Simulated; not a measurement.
Two G0W0 runs on NaNbO3 (R-3).

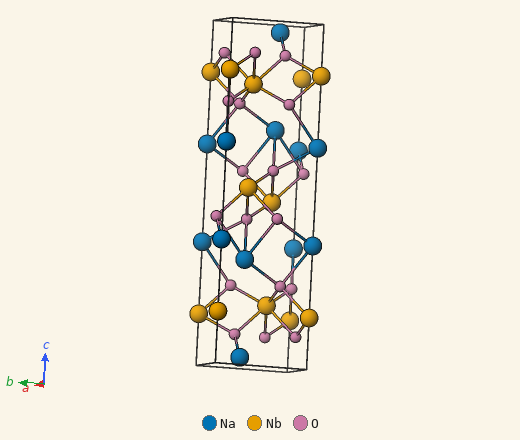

The structure (sodium blue, niobium orange, oxygen pink). Bonds to atoms that aren't drawn are left out. Some periodic images of atoms are drawn too.

Symmetry: R-3, No. 148, trigonal system. Conventional cell: a = 5.335 Å, b = 5.335 Å, c = 15.611 Å, α = 90.00°, β = 90.00°, γ = 120.00°. Nearest to Na lie 6 O at 2.37 to 2.46 Å. Nearest to Nb lie 6 O at 1.89 to 2.11 Å. Nearest to O lie 2 Nb at 1.89 to 2.11 Å and 2 Na at 2.37 to 2.46 Å. Farther neighbours and most contacts between anions are not listed.

```
Na Nb O
1.0
     2.66750    1.54008    5.20367
    -2.66750    1.54008    5.20367
     0.00000   -3.08016    5.20367
Na Nb O
2 2 6
Direct
  0.35824 0.35824 0.35824
  0.64176 0.64176 0.64176
  0.14957 0.14957 0.14957
  0.85043 0.85043 0.85043
  0.55986 0.97131 0.18322
  0.18322 0.55986 0.97131
  0.97131 0.18322 0.55986
  0.44014 0.02869 0.81678
  0.81678 0.44014 0.02869
  0.02869 0.81678 0.44014
```

Geometry: measured cell, ions relaxed with LDA. The runs that relaxed it are not among those shown. PAW set soft_2, made with PBE.

The first (start LDA, 4×4×4 mesh, 115 empty bands, screening to 54 eV; 1 × NVIDIA H100 80GB HBM3 (shared by 6 runs) with 3 threads of AMD EPYC 7R13 (Zen 3), shared host) gave, on its mesh: starting gap 4.13 eV, G0W0 gap 6.22 eV, RPA ε∞ (mean) 3.92, 11 s.

Q: The second changes empty bands from 115 to 326 and screening cutoff (eV) from 54 to 108. What does it give?

It gave: starting gap 4.13 eV, G0W0 gap 6.09 eV, RPA ε∞ (mean) 3.90, 30 s. The G0W0 gap moves by −0.12 eV, +0.00 eV from the start and −0.12 eV from the correction. Σc changes by −0.27 eV at the valence top and −0.39 eV at the conduction bottom, and Σx − Vxc between them by +0.00 eV.

Limits: not at the basis limit; no spin-orbit coupling.

[Paths, hosts, dates, memory and timing lines, banners, echoed tables and standing remarks are left out of the program output.]

[Logs are printed without paths, hosts, clocks, repeated set-up lines and the standing remarks that a program may print on its own settings, such as how far it seeks lower states.]

[Runs of the session that timed out or met a known fault of the program may be left out.]

[Cells called generated may have been cut or substituted from an entry of the Crystallography Open Database or the Materials Project.]

[Hosts, paths, dates, database ids (printed as entryN), source tags and the programs' standing remarks are cut or masked in the printed files.]
